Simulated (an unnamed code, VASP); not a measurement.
# LaCrGe3: VASP beside the unnamed code, part 2 of 2

One calculation is typed for both programs; each brings its own data sets and cutoff. How far apart do they land?

VASP 6.6.1 and the unnamed code.

So far. Step 2 (VASP: single point, PBEsol, DFT+U): The run ends at a pressure of -4.83 GPa, with forces up to 0.14 eV/Å.

### 3. The unnamed code: single point, PBEsol, DFT+U

Level of this step: the unnamed code beside VASP: Kohn-Sham DFT, plane waves, PBEsol, DFT+U (unnamed code).

The unnamed code runs on its default PAW (the set named soft_2) files.

The same cell, functional, mesh and smearing now go to the unnamed code, which takes its cutoff from its data sets.

Input file input.yaml:

```yaml
crystal:
  lattice:
    - [6.2004, 0.0, 0.0]
    - [-3.1002, 5.3697039136, 0.0]
    - [0.0, 0.0, 5.766]
  atoms:
    - { symbol: La, position: [0.6666666667, 0.3333333333, 0.25] }
    - { symbol: La, position: [0.3333333333, 0.6666666667, 0.75] }
    - { symbol: Ge, position: [0.3866999999, 0.1933499999, 0.75] }
    - { symbol: Ge, position: [0.1933499999, 0.8066500001, 0.25] }
    - { symbol: Ge, position: [0.8066500001, 0.6133000001, 0.75] }
    - { symbol: Ge, position: [0.6133000001, 0.8066500001, 0.25] }
    - { symbol: Ge, position: [0.8066500001, 0.1933499999, 0.75] }
    - { symbol: Ge, position: [0.1933499999, 0.3866999999, 0.25] }
    - { symbol: Cr, position: [0.0, 0.0, 0.5] }
    - { symbol: Cr, position: [0.0, 0.0, 0.0] }
hamiltonian:
  xc: pbesol
  pseudopotentials: { kind: paw }
  hubbard: { sites: [{ species: Cr, l: d, u_eff: 5.0 }] }
kpoints:
  mp_grid: { grid: [3, 3, 3] }
scf:
  occupations: { method: gaussian, width: 0.05 }
  n_extra_bands: 6
output:
  forces: true
  stress: true
  eigenvalues: true
  write_density: true
  write_potential: true
  elf: true
  volumetric_format: npy
```

Started as:

```
$ dft run input.yaml --threads 4 --pin off --max-ram 9216MiB --backend cpu --events-out ev --progress --plain --runs-dir out
```

Numbers of over 12 decimals in the logs are rounded to 6 here.

Output:

```text
La: projections on atomic orbitals take those of the free atom [Kr 4d10] 4f0 5s2 5p6 5d1 6s2, of charge +0.00 (hamiltonian.pseudopotentials.projection_atoms); the dataset's partial waves leave at most 1.9e-5 of an orbital's norm unspanned inside its sphere
Ge: projections on atomic orbitals take those of the free atom [Ar] 3d10 4s2 4p2, of charge +0.00 (hamiltonian.pseudopotentials.projection_atoms); the dataset's partial waves leave at most 1.2e-6 of an orbital's norm unspanned inside its sphere
Cr: projections on atomic orbitals take those of the free atom [Ne] 3s2 3p6 3d5 4s1, of charge +0.00 (hamiltonian.pseudopotentials.projection_atoms); the dataset's partial waves leave at most 7.0e-7 of an orbital's norm unspanned inside its sphere
scf.n_extra_bands = 6 over 67 filled bands (N_el = 134.0): the run solves 73 bands
Engine: dft, aarch64-unknown-linux-gnu
Pseudopotentials: kind: paw
Pseudopotential: La, paw, valence charge 11, recommended cutoff 420 eV (normal), La.paw
Pseudopotential: Ge, paw, valence charge 14, recommended cutoff 420 eV (normal), Ge.paw
Pseudopotential: Cr, paw, valence charge 14, recommended cutoff 420 eV (normal), Cr.paw
Functional definition: PBEsol
  exchange = pbesol_x
  correlation = pbesol_c
Crystal: 10 atoms, lattice volume = 191.975 Å³
Basis set: ecut = 420 eV, 3769 PW (Γ), exchange–correlation on 90×90×80 points (8 copies of the dense FFT grid, shifted against one another)
Bands: 73, of which v1, the nominal top of the filled ones, is band 67 counted from 1 (66 counted from 0)
Symmetry: 24 space group operations
Space group: P63/mmc (ITA 194), of the structure as read, at distance tolerance 5.8e-5 Å
k-points: 6 of 27
Non-local potential: La, projectors of the file, l = 0: 3, l = 1: 2, l = 2: 2, l = 3: 3
Non-local potential: Ge, projectors of the file, l = 0: 2, l = 1: 2, l = 2: 3, l = 3: 1
Non-local potential: Cr, projectors of the file, l = 0: 3, l = 1: 2, l = 2: 3, l = 3: 1
PAW form: soft (Blöchl's): semilocal exchange-correlation on the pseudo side does not see the compensation charge
PAW frozen core: La, regenerated for the run's functional, and the local potential with it (the file was generated under x = pbe(κ = 0.804, μ = 0.219515), c = pbe(β = 0.066725))
PAW frozen core: Ge, regenerated for the run's functional, and the local potential with it (the file was generated under x = pbe(κ = 0.804, μ = 0.219515), c = pbe(β = 0.066725))
PAW frozen core: Cr, regenerated for the run's functional, and the local potential with it (the file was generated under x = pbe(κ = 0.804, μ = 0.219515), c = pbe(β = 0.066725))
PAW one-centre angular grid: La, 590 points (default); XC on 64 Gauss nodes
PAW one-centre angular grid: Ge, 590 points (default); XC on 64 Gauss nodes
PAW one-centre angular grid: Cr, 590 points (default); XC on 64 Gauss nodes
Initial density: superposition of atomic densities (chi_scale 0.1, normalization cell, long waves of neutral atoms under a Hubbard term (reshape's long-wave potential 0.00 eV rms, cloud 3.27 Å wide))
Initial wavefunctions: pseudopotential atomic-orbital guess
Functional: x = pbesol(κ = 0.804, μ = 0.123457), c = pbesol(β = 0.046)
SCF iter   1: F=—  HF=-44542.086019 eV  |F-HF|=—  |Δ(HF+E_count)|=         —  Δρ=1.99e-1  dr2=1.38e2  ethr=3.10e-3  ⟨swp⟩=5.2  Hψ=1509  notcnv=0
preconditioner: auto → Kerker (q_TF=auto, 2.570 Å⁻¹)  [metal: Δε(μ)=0.017 eV  Ē_g=15.724 eV  σ=0.050 eV  W_gap=0.19  n_scr=58 (ndim 8)  ℏωp=28.6 eV  f_vac=0.000  D(μ)=17.85/eV (n_scr^D=216)]
SCF iter   2: F=—  HF=-44557.198472 eV  |F-HF|=—  |Δ(HF+E_count)|=    1.51e1  Δρ=3.80e-1  dr2=3.86e2  ethr=3.10e-3  ⟨swp⟩=6.0  Hψ=1906  notcnv=0  defer=2  recentre
SCF iter   3: F=—  HF=-44535.067769 eV  |F-HF|=—  |Δ(HF+E_count)|=    2.21e1  Δρ=5.44e-2  dr2=5.78e0  ethr=3.10e-3  ⟨swp⟩=6.8  Hψ=1611  notcnv=0  defer=6
SCF iter   4: F=—  HF=-44534.526717 eV  |F-HF|=—  |Δ(HF+E_count)|=   5.41e-1  Δρ=2.79e-2  dr2=1.47e0  ethr=3.10e-3  ⟨swp⟩=3.7  Hψ=625  notcnv=0  defer=9
SCF iter   5: F=—  HF=-44534.587325 eV  |F-HF|=—  |Δ(HF+E_count)|=   6.06e-2  Δρ=3.26e-2  dr2=3.16e0  ethr=1.10e-3  ⟨swp⟩=4.2  Hψ=948  notcnv=0  defer=10
SCF iter   6: F=—  HF=-44534.596904 eV  |F-HF|=—  |Δ(HF+E_count)|=   9.58e-3  Δρ=2.00e-2  dr2=1.47e0  ethr=1.10e-3  ⟨swp⟩=5.3  Hψ=1064  notcnv=0  defer=7
SCF iter   7: F=—  HF=-44534.552104 eV  |F-HF|=—  |Δ(HF+E_count)|=   4.48e-2  Δρ=1.08e-2  dr2=4.06e-1  ethr=1.10e-3  ⟨swp⟩=4.3  Hψ=535  notcnv=0  defer=6
SCF iter   8: F=—  HF=-44534.573931 eV  |F-HF|=—  |Δ(HF+E_count)|=   2.18e-2  Δρ=3.50e-3  dr2=9.79e-3  ethr=3.03e-4  ⟨swp⟩=6.3  Hψ=1110  notcnv=0  defer=5
SCF iter   9: F=—  HF=-44534.608644 eV  |F-HF|=—  |Δ(HF+E_count)|=   3.47e-2  Δρ=2.94e-3  dr2=1.55e-2  ethr=7.30e-6  ⟨swp⟩=4.8  Hψ=959  notcnv=0  defer=5
SCF iter  10: F=—  HF=-44534.632740 eV  |F-HF|=—  |Δ(HF+E_count)|=   2.41e-2  Δρ=1.86e-3  dr2=1.10e-2  ethr=7.30e-6  ⟨swp⟩=5.7  Hψ=1041  notcnv=0  defer=5
SCF iter  11: F=—  HF=-44534.628842 eV  |F-HF|=—  |Δ(HF+E_count)|=   3.90e-3  Δρ=9.41e-4  dr2=8.40e-4  ethr=7.30e-6  ⟨swp⟩=3.7  Hψ=937  notcnv=0  defer=5
SCF iter  12: F=—  HF=-44534.633379 eV  |F-HF|=—  |Δ(HF+E_count)|=   4.54e-3  Δρ=9.57e-4  dr2=1.11e-3  ethr=6.27e-7  ⟨swp⟩=4.7  Hψ=1054  notcnv=0  defer=6
SCF iter  13: F=—  HF=-44534.632612 eV  |F-HF|=—  |Δ(HF+E_count)|=   7.66e-4  Δρ=7.04e-4  dr2=2.64e-4  ethr=6.27e-7  ⟨swp⟩=4.8  Hψ=1013  notcnv=0  defer=6
SCF iter  14: F=—  HF=-44534.636242 eV  |F-HF|=—  |Δ(HF+E_count)|=   3.63e-3  Δρ=6.77e-4  dr2=9.92e-4  ethr=1.97e-7  ⟨swp⟩=4.8  Hψ=1082  notcnv=0  defer=5
SCF iter  15: F=—  HF=-44534.635856 eV  |F-HF|=—  |Δ(HF+E_count)|=   3.86e-4  Δρ=6.92e-4  dr2=1.28e-3  ethr=1.97e-7  ⟨swp⟩=4.7  Hψ=1079  notcnv=0  defer=5
SCF iter  16: F=—  HF=-44534.636318 eV  |F-HF|=—  |Δ(HF+E_count)|=   4.62e-4  Δρ=3.20e-4  dr2=2.64e-4  ethr=1.97e-7  ⟨swp⟩=3.7  Hψ=636  notcnv=0  defer=5
SCF iter  17: F=—  HF=-44534.636422 eV  |F-HF|=—  |Δ(HF+E_count)|=   1.04e-4  Δρ=1.08e-4  dr2=3.22e-5  ethr=1.97e-7  ⟨swp⟩=3.0  Hψ=612  notcnv=0  defer=5
SCF iter  18: F=—  HF=-44534.636490 eV  |F-HF|=—  |Δ(HF+E_count)|=   6.76e-5  Δρ=2.45e-5  dr2=1.57e-6  ethr=2.40e-8  ⟨swp⟩=2.8  Hψ=582  notcnv=0  defer=5
SCF iter  19: F=—  HF=-44534.636491 eV  |F-HF|=—  |Δ(HF+E_count)|=   8.83e-7  Δρ=7.89e-6  dr2=1.08e-7  ethr=1.17e-9  ⟨swp⟩=3.2  Hψ=755  notcnv=0  defer=5
SCF iter  20: F=-44534.636490 eV  HF=-44534.636490 eV  |F-HF|=3.78e-8  |Δ(HF+E_count)|=   3.92e-8  Δρ=4.15e-6  dr2=4.23e-8  ethr=7.46e-11  ⟨swp⟩=16.2  Hψ=3744  notcnv=0
SCF 1 converged in 20 iterations: F = -44534.636490 eV  dr2 = 4.23e-8
  greatest PAW one-centre occupation: 1.000 electrons in one spin orbital (limit 2), on the Cr atom at site 9 (counted from 0), in its partial waves of l = 0
SCF converged after 20 iterations
Free energy (F): -44534.636490 eV
Harris-Foulkes:  -44534.636490 eV  (|F-HF|=3.78e-8)
Internal energy: -44534.626486 eV  (E = F + TS)
E sigma→0 (E₀):  -44534.631488 eV
Entropy (-TS):   -0.010004 eV (-1.000 meV/atom)
Fermi energy:    13.176281 eV
--- Per-component energies (eV) ---
  E_band       = -1004.398397
  E_kinetic    = 1745.412645
  E_local      = -17586.546576  (includes V_loc(G=0)·N_el)
  E_nonlocal   = 2878.677672
  E_hartree    = 7747.668277
  E_xc         = -1007.264829
  E_vxc        = -1042.621187  (∫ρ·V_xc dr)
  E_hubbard    = 9.803942  (on-site DFT+U / exact-exchange correction)
  E_vhub       = -7.436301  (the Hubbard potential's part of the band-sum identity)
  E_paw        = -24867.829803  (= ΣΔE_a)
  E_vpaw       = -2487.235933  (= ΣTr[D̂ρ^β])
  E_aug_tail   = 0.002565  (compensation charges beyond the density's cutoff)
  E_ewald      = -13460.717014
  E_core_change = 6.166635  (= ΣΔE_core)
  E_smearing   = -0.010004  (= −TS)
  E_closure    = 0.000000  (closes the sum)
  Σ components = -44534.636490   (vs F -44534.636490, Δ=0.00e0)
--- Forces (eV/Å), atoms counted from 1 ---
  atom   1  La    -0.00000000     0.00000000     0.00000000
  atom   2  La     0.00000000    -0.00000000     0.00000000
  atom   3  Ge     0.58990977     0.34058456     0.00000000
  atom   4  Ge     0.58990977    -0.34058456     0.00000000
  atom   5  Ge    -0.00000000    -0.68116913     0.00000000
  atom   6  Ge    -0.58990977    -0.34058456     0.00000000
  atom   7  Ge    -0.58990977     0.34058456     0.00000000
  atom   8  Ge    -0.00000000     0.68116913     0.00000000
  atom   9  Cr    -0.00000000     0.00000000     0.00000000
  atom  10  Cr     0.00000000     0.00000000    -0.00000000
  max |Σ_I F_I| component: 1.11e-16 eV/Å
--- Stress (GPa, compression-positive) ---
       -2.226871       0.000000       0.000000
       -0.000000      -2.226871       0.000000
        0.000000       0.000000      -5.459829
  P = ⅓ Tr σ = -3.3045 GPa (-33.045 kbar)
--- Band table (eV; the first three rows and the last of 6) ---
  k-point 0: bands = [... 63 lower, 11.4656, 12.4498, 12.4498, 13.1958, 13.1958, 13.4705, 13.8560, 14.2443, ... 2 higher]
  k-point 1: bands = [... 63 lower, 12.3704, 12.3704, 12.5836, 12.5836, 13.1012, 13.2128, 13.2128, 14.4353, ... 2 higher]
  k-point 2: bands = [... 63 lower, 11.6194, 11.8363, 12.3785, 13.1940, 13.6738, 13.8884, 14.3143, 14.3403, ... 2 higher]
  k-point 5: bands = [... 63 lower, 11.3189, 12.3098, 12.3098, 12.9654, 12.9654, 13.3454, 14.0996, 14.0996, ... 2 higher]
Occupation matrices written to <dir>
```

The job ended after 6.1 s (4 threads of Arm Neoverse V1, shared host; peak memory 0.79 GiB).

The run ends at a pressure of -3.30 GPa, with forces up to 0.68 eV/Å.

### 4. Side by side

Known differences besides the PAW data sets themselves: U acts on the PAW sphere in VASP and on atomic orbitals in the unnamed code, so only states and trends compare; the data sets hold 134 valence electrons in the unnamed code (default PAW (the set named soft_2) files) and 130 in VASP; the cutoff is 420 eV in the unnamed code and 380 eV in VASP (PREC = Normal); the unnamed code makes its cores anew for this functional, VASP keeps those of its PBE data sets. Total energies have different zeros and are not compared.

Compared:

```csv
quantity,unnamed code,VASP,difference
pressure (GPa),-3.30,-4.83,+1.53
```

Forces (eV/Å; atoms numbered as in POSCAR):

```csv
atom,"unnamed code x, y, z","VASP x, y, z"
La1,"0.000, 0.000, 0.000","0.000, 0.000, 0.000"
La2,"0.000, 0.000, 0.000","0.000, 0.000, 0.000"
Ge3,"0.590, 0.341, 0.000","0.118, 0.068, 0.000"
Ge4,"0.590, -0.341, 0.000","0.118, -0.068, 0.000"
Ge5,"0.000, -0.681, 0.000","0.000, -0.136, 0.000"
Ge6,"-0.590, -0.341, 0.000","-0.118, -0.068, 0.000"
Ge7,"-0.590, 0.341, 0.000","-0.118, 0.068, 0.000"
Ge8,"0.000, 0.681, 0.000","0.000, 0.136, 0.000"
Cr9,"0.000, 0.000, 0.000","0.000, 0.000, 0.000"
Cr10,"0.000, 0.000, 0.000","0.000, 0.000, 0.000"
```

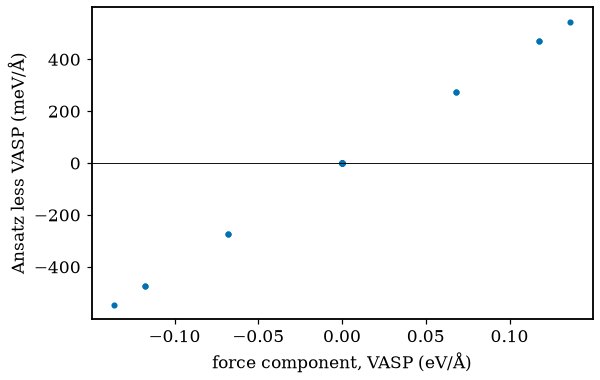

Difference of the force components against their size.

The forces differ by 244 meV/Å r.m.s., which is 401.0 % of the r.m.s. force of 0.06 eV/Å (both taken over all components).

### 5. Results

```json
{
 "r.m.s. force difference (single point, PBEsol, DFT+U)": "244 meV/Å"
}
```

In words: The r.m.s. force difference is 244 meV/Å (single point, PBEsol, DFT+U), beyond the 12 meV/Å picked in this series as the mark of a large difference. How closely two codes agree says nothing of how well the functional describes the real material.

[Lines on the potential files, build, host, timing and source positions are cut from VASP's logs without a mark.]

[Logs are printed without paths, hosts, clocks, repeated set-up lines and the standing remarks that a program may print on its own settings, such as how far it seeks lower states.]

[Hosts, paths, dates, database ids (printed as entryN), source tags and the programs' standing remarks are cut or masked in the printed files.]
